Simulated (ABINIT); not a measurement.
## Ti: projected density-of-states run (part 1 of 2)

System: Ti (slab, 5 atoms in the cell).
Method: Kohn-Sham DFT of a periodic cell, revPBE, JTH PAW PBE v2.0, no spin polarisation (ABINIT 10.8.3).

The structure derives from an entry of the Crystallography Open Database.

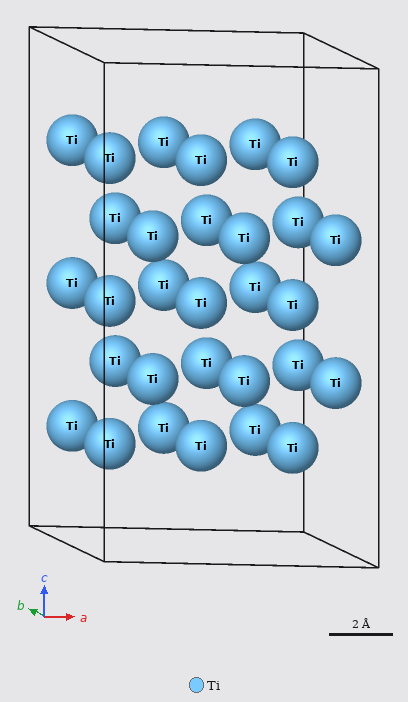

*The input geometry (spheres-only view of the 3 × 2 repeat of the cell, with the vacuum cut short, seen slightly off an axis). An atom can appear more than once, as a periodic image.*

## Input
```
# Datasets: ground state, then fixed potential
ndtset 2

# Pseudopotentials
pp_dirpath "./"
pseudos "Ti.GGA_PBE-JTH.xml"

# Structure
acell 5.5746880244 5.5746880244 46.0564051094
rprim
     1.0000000000     0.0000000000     0.0000000000
    -0.5000000000     0.8660254038     0.0000000000
     0.0000000000     0.0000000000     1.0000000000
ntypat 1
znucl 22
natom 5
typat 1 1 1 1 1
xcart
     0.0000000000     3.2185476312    14.1729459347
     2.7873440122     1.6092738161    18.6005742447
     0.0000000000     3.2185476312    23.0282025547
     2.7873440122     1.6092738161    27.4558308647
     0.0000000000     3.2185476312    31.8834591747
chkprim 0
chksymtnons 0
tolsym 1.0e-6

# Plane-wave basis
ecut 15.0
pawecutdg 30.0
pawxcdev 0

# Exchange and correlation
ixc 14

# Bands and occupations
occopt 3
tsmear 0.00183747

# SCF cycle
nstep 120

# Output
iomode 3
prtwf 0
prteig 0
prtebands 0
enunit 1
prtden1 1
prtvha1 1
prtvclmb1 1
prtpot1 1

# Dataset 1
kptopt1 1
ngkpt1 10 10 1
nshiftk1 1
shiftk1 0.0 0.0 0.0
nband1 36
tolvrs1 1.0e-9

# Dataset 2: density of states
iscf2 -3
getden2 1
nband2 40
nbdbuf2 4
tolwfr2 1.0e-10
kptopt2 1
ngkpt2 14 14 1
nshiftk2 1
shiftk2 0.0 0.0 0.0
prtdos2 3
dosdeltae2 0.02 eV
natsph 5
iatsph 1 2 3 4 5
```

Hardware: 4 threads of Arm Neoverse V2, 24 GiB of memory available, shared host.

Command:
```bash
mpirun --bind-to none -np 4 abinit run.abi > log 2>&1
```

## Output
```
.Version 10.8.3 of ABINIT
 DATASET    1 : space group P-6 m 2 (#187); Bravais hP (primitive hexag.)
================================================================================
 Values of the parameters that define the memory need for DATASET  1.
     intxc =       0    ionmov =       0      iscf =      17    lmnmax =      18
     lnmax =       6     mgfft =     162  mpssoang =       3    mqgrid =   11356
     natom =       5  nloc_mem =       2    nspden =       1   nspinor =       1
    nsppol =       1      nsym =      12    n1xccc =       1    ntypat =       1
    occopt =       3   xclevel =       2
       mpw =        3477          nfft =       64800          nkpt =          14
Pmy_natom=         2
 PAW method is used; the additional fine FFT grid is defined by:
   mgfftf=       240    nfftf =    216000
================================================================================
================================================================================

 DATASET    2 : space group P-6 m 2 (#187); Bravais hP (primitive hexag.)
================================================================================
 Values of the parameters that define the memory need for DATASET  2.
     intxc =       0    ionmov =       0      iscf =      -3    lmnmax =      18
     lnmax =       6     mgfft =     162  mpssoang =       3    mqgrid =   11356
     natom =       5  nloc_mem =       2    nspden =       1   nspinor =       1
    nsppol =       1      nsym =      12    n1xccc =       1    ntypat =       1
    occopt =       3   xclevel =       2
       mpw =        3489          nfft =       64800          nkpt =          24
Pmy_natom=         2
 PAW method is used; the additional fine FFT grid is defined by:
   mgfftf=       240    nfftf =    216000
================================================================================
================================================================================

--------------------------------------------------------------------------------
------------- Echo of variables that govern the present computation ------------
--------------------------------------------------------------------------------
 -outvars: echo values of preprocessed input variables --------
            acell      5.5746880244E+00  5.5746880244E+00  4.6056405109E+01 Bohr
              amu      4.78800000E+01
          chkprim           0
      chksymtnons           0
        dosdeltae1     0.00000000E+00 Hartree
        dosdeltae2     7.34986444E-04 Hartree
             ecut      1.50000000E+01 Hartree
           enunit           1
           getden1          0
           getden2          1
           iatsph2       1    2    3    4    5
             iscf1         17
             iscf2         -3
              ixc          14
           jdtset        1    2
         kptrlatt1      10    0    0      0   10    0      0    0    1
         kptrlatt2      14    0    0      0   14    0      0    0    1
          kptrlen1     5.57468802E+01
          kptrlen2     7.80456323E+01
            natom           5
           natsph2       5
            nband1         36
            nband2         40
           nbdbuf1          0
           nbdbuf2          4
           ndtset           2
            ngfft          20      20     162
          ngfftdg          30      30     240
             nkpt1         14
             nkpt2         24
            nstep         120
             nsym          12
           ntypat           1
           occopt           3
        pawecutdg      3.00000000E+01 Hartree
         pawxcdev           0
           prtdos1          0
           prtdos2          3
        prtebands           0
           prteig           0
           prtpot1          1
           prtpot2          0
         prtvclmb1          1
         prtvclmb2          0
           prtvha1          1
           prtvha2          0
            prtwf           0
            rprim      1.0000000000E+00  0.0000000000E+00  0.0000000000E+00
                      -5.0000000000E-01  8.6602540380E-01  0.0000000000E+00
                       0.0000000000E+00  0.0000000000E+00  1.0000000000E+00
          spgroup         187
           tolsym      1.00000000E-06
           tolvrs1     1.00000000E-09
           tolvrs2     0.00000000E+00
           tolwfr1     0.00000000E+00
           tolwfr2     1.00000000E-10
           tsmear      1.83747000E-03 Hartree
            typat      1  1  1  1  1
           useylm           1
           xangst     -2.6300617803E-18  1.7031820575E+00  7.4999999949E+00
                       1.4749989292E+00  8.5159102864E-01  9.8429999933E+00
                      -2.6300617803E-18  1.7031820575E+00  1.2185999992E+01
                       1.4749989292E+00  8.5159102864E-01  1.4528999990E+01
                      -2.6300617803E-18  1.7031820575E+00  1.6871999989E+01
            xcart     -4.9700964590E-18  3.2185476312E+00  1.4172945935E+01
                       2.7873440122E+00  1.6092738154E+00  1.8600574245E+01
                      -4.9700964590E-18  3.2185476312E+00  2.3028202555E+01
                       2.7873440122E+00  1.6092738154E+00  2.7455830865E+01
                      -4.9700964590E-18  3.2185476312E+00  3.1883459175E+01
             xred      3.3333333329E-01  6.6666666659E-01  3.0773018218E-01
                       6.6666666663E-01  3.3333333325E-01  4.0386509109E-01
                       3.3333333329E-01  6.6666666659E-01  5.0000000000E-01
                       6.6666666663E-01  3.3333333325E-01  5.9613490891E-01
                       3.3333333329E-01  6.6666666659E-01  6.9226981782E-01
            znucl       22.00000

================================================================================

 chkinp: Checking input parameters for consistency, jdtset=   1.

 chkinp: Checking input parameters for consistency, jdtset=   2.

================================================================================
== DATASET  1 ==================================================================

--- !DatasetInfo
iteration_state: {dtset: 1, }
dimensions: {natom: 5, nkpt: 14, mband: 36, nsppol: 1, nspinor: 1, nspden: 1, mpw: 3477, }
cutoff_energies: {ecut:  15.0, pawecutdg:  30.0, }
electrons: {nelect:   6.00000000E+01, charge:   0.00000000E+00, occopt:   3.00000000E+00, tsmear:   1.83747000E-03, }
meta: {optdriver: 0, ionmov: 0, optcell: 0, iscf: 17, paral_kgb: 0, }
...

 Exchange-correlation functional for the present dataset will be:
  GGA: revPBE functional - ixc=14
  Zhang and Yang, PRL 80, 890 (1998)

 Real(R)+Recip(G) space primitive vectors, cartesian coordinates (Bohr,Bohr^-1):
 R(1)=  5.5746880  0.0000000  0.0000000  G(1)=  0.1793822  0.1035664  0.0000000
 R(2)= -2.7873440  4.8278214  0.0000000  G(2)=  0.0000000  0.2071328  0.0000000
 R(3)=  0.0000000  0.0000000 46.0564051  G(3)=  0.0000000  0.0000000  0.0217125
 Unit cell volume ucvol=  1.2395436E+03 bohr^3
 Angles (23,13,12)=  9.00000000E+01  9.00000000E+01  1.20000000E+02 degrees

 Coarse grid specifications (used for wave-functions):

 getcut: wavevector=  0.0000  0.0000  0.0000  ngfft=  20  20 162
         ecut(hartree)=     15.000   => boxcut(ratio)=   2.01750

 Fine grid specifications (used for densities):

 getcut: wavevector=  0.0000  0.0000  0.0000  ngfft=  30  30 240
         ecut(hartree)=     30.000   => boxcut(ratio)=   2.11347

--- Pseudopotential description ------------------------------------------------
- pspini: atom type   1  psp file is ./Ti.GGA_PBE-JTH.xml
 Pseudopotential format is: paw10
 basis_size (lnmax)=  6 (lmn_size= 18), orbitals=   0   0   1   1   2   2
 Spheres core radius: rc_sph= 2.30802695
 Shapefunction is BESSEL type: shapef(r,l)=aa(1,l)*jl(q(1,l)*r)+aa(2,l)*jl(q(2,l)*r)
 Radius for shape functions =  2.01037111
 Compensation charge density is not taken into account in XC energy/potential

   7.64865949E+03                                ecore*ucvol(ha*bohr**3)
--------------------------------------------------------------------------------

================================================================================

--- !BeginCycle
iteration_state: {dtset: 1, }
solver: {iscf: 17, nstep: 120, nline: 4, wfoptalg: 10, }
tolerances: {tolvrs: 1.00E-09, }
...

     iter   Etot(hartree)      deltaE(h)  residm     nres2
 ETOT  1  -290.33922247930    -2.903E+02 3.777E+00 2.740E+01
 ETOT  2  -292.97645817921    -2.637E+00 4.506E-02 2.649E+01
 ETOT  3  -293.03322561341    -5.677E-02 8.637E-02 3.752E+01
 ETOT  4  -292.92498032979     1.082E-01 3.066E-02 1.922E+00
 ETOT  5  -292.92630124772    -1.321E-03 8.284E-03 5.712E-01
 ETOT  6  -292.92697607225    -6.748E-04 4.625E-03 6.581E-01
 ETOT  7  -292.92571350145     1.263E-03 4.451E-03 9.525E-02
 ETOT  8  -292.92534988252     3.636E-04 1.278E-03 1.771E-01
 ETOT  9  -292.92491219307     4.377E-04 9.287E-04 1.706E-02
 ETOT 10  -292.92464314056     2.691E-04 2.560E-04 1.186E-02
 ETOT 11  -292.92437568060     2.675E-04 2.291E-04 7.144E-03
 ETOT 12  -292.92418127596     1.944E-04 1.318E-04 4.555E-03
 ETOT 13  -292.92396048797     2.208E-04 1.376E-04 4.242E-03
 ETOT 14  -292.92344410462     5.164E-04 8.438E-05 2.477E-03
 ETOT 15  -292.92332231468     1.218E-04 9.817E-05 2.260E-03
 ETOT 16  -292.92314133359     1.810E-04 7.782E-05 1.951E-03
 ETOT 17  -292.92282188044     3.195E-04 9.617E-05 1.385E-03
 ETOT 18  -292.92270159672     1.203E-04 7.246E-05 1.232E-03
 ETOT 19  -292.92258024407     1.214E-04 1.508E-04 1.094E-03
 ETOT 20  -292.92247177138     1.085E-04 6.493E-05 9.787E-04
 ETOT 21  -292.92228643885     1.853E-04 5.466E-05 7.918E-04
 ETOT 22  -292.92219313637     9.330E-05 4.910E-05 6.929E-04
 ETOT 23  -292.92202152433     1.716E-04 3.531E-05 5.078E-04
 ETOT 24  -292.92179452856     2.270E-04 4.117E-05 2.209E-04
 ETOT 25  -292.92177355382     2.097E-05 2.640E-05 5.248E-05
 ETOT 26  -292.92184456861    -7.101E-05 3.889E-05 5.897E-06
 ETOT 27  -292.92183666555     7.903E-06 2.193E-05 8.490E-06
 ETOT 28  -292.92183654875     1.168E-07 3.116E-05 9.286E-06
 ETOT 29  -292.92183815485    -1.606E-06 1.854E-05 9.878E-06
 ETOT 30  -292.92183448343     3.671E-06 2.637E-05 1.080E-05
 ETOT 31  -292.92185570881    -2.123E-05 1.518E-05 5.750E-06
 ETOT 32  -292.92185684342    -1.135E-06 2.344E-05 6.182E-06
 ETOT 33  -292.92185786455    -1.021E-06 1.231E-05 6.355E-06
 ETOT 34  -292.92185786612    -1.565E-09 1.955E-05 6.369E-06
 ETOT 35  -292.92185836673    -5.006E-07 9.900E-06 5.490E-06
 ETOT 36  -292.92185430896     4.058E-06 1.646E-05 1.502E-06
 ETOT 37  -292.92185701287    -2.704E-06 8.173E-06 5.903E-07
 ETOT 38  -292.92185810171    -1.089E-06 1.352E-05 2.487E-07
 ETOT 39  -292.92185819745    -9.574E-08 6.496E-06 1.552E-07
 ETOT 40  -292.92185825130    -5.384E-08 1.102E-05 1.225E-07
 ETOT 41  -292.92185822777     2.352E-08 7.251E-06 1.412E-07
 ETOT 42  -292.92185831025    -8.248E-08 8.981E-06 7.331E-08
 ETOT 43  -292.92185828610     2.415E-08 5.858E-06 6.473E-08
 ETOT 44  -292.92185833406    -4.796E-08 7.312E-06 4.352E-08
 ETOT 45  -292.92185838243    -4.837E-08 4.878E-06 1.910E-08
 ETOT 46  -292.92185837929     3.149E-09 5.925E-06 1.963E-08
 ETOT 47  -292.92185840150    -2.222E-08 4.133E-06 1.024E-08
 ETOT 48  -292.92185841392    -1.241E-08 4.796E-06 5.363E-09
 ETOT 49  -292.92185842516    -1.124E-08 3.504E-06 8.240E-10

 At SCF step   49       nres2   =  8.24E-10 < tolvrs=  1.00E-09 =>converged.

 Cartesian components of stress tensor (hartree/bohr^3)
  sigma(1 1)=  2.18618519E-05  sigma(3 2)=  0.00000000E+00
  sigma(2 2)=  2.18618518E-05  sigma(3 1)=  0.00000000E+00
  sigma(3 3)=  4.78973333E-05  sigma(2 1)=  0.00000000E+00

--- !ResultsGS
iteration_state: {dtset: 1, }
comment   : Summary of ground state results
lattice_vectors:
- [  5.5746880,   0.0000000,   0.0000000, ]
- [ -2.7873440,   4.8278214,   0.0000000, ]
- [  0.0000000,   0.0000000,  46.0564051, ]
lattice_lengths: [   5.57469,    5.57469,   46.05641, ]
lattice_angles: [ 90.000,  90.000, 120.000, ] # degrees, (23, 13, 12)
lattice_volume:   1.2395436E+03
convergence: {deltae: -1.124E-08, res2:  8.240E-10, residm:  3.504E-06, diffor: null, }
etotal    :  -2.92921858E+02
entropy   :   0.00000000E+00
fermie    :   5.64256551E-02
cartesian_stress_tensor: # hartree/bohr^3
- [  2.18618519E-05,   0.00000000E+00,   0.00000000E+00, ]
- [  0.00000000E+00,   2.18618518E-05,   0.00000000E+00, ]
- [  0.00000000E+00,   0.00000000E+00,   4.78973333E-05, ]
pressure_GPa:  -8.9853E-01
xred      :
- [  3.3333E-01,   6.6667E-01,   3.0773E-01, Ti]
- [  6.6667E-01,   3.3333E-01,   4.0387E-01, Ti]
- [  3.3333E-01,   6.6667E-01,   5.0000E-01, Ti]
- [  6.6667E-01,   3.3333E-01,   5.9613E-01, Ti]
- [  3.3333E-01,   6.6667E-01,   6.9227E-01, Ti]
cartesian_forces: # hartree/bohr
- [  9.66025439E-30,   6.13508552E-29,   9.94958869E-03, ]
- [ -3.86410176E-29,  -2.23094019E-29,  -1.21619830E-02, ]
- [  9.66025439E-30,   6.13508552E-29,  -0.00000000E+00, ]
- [  9.66025439E-30,  -1.61743164E-28,   1.21619830E-02, ]
- [  9.66025439E-30,   6.13508552E-29,  -9.94958869E-03, ]
force_length_stats: {min:   6.21067464E-29, max:   1.21619830E-02, mean:   8.84462869E-03, }
...
```
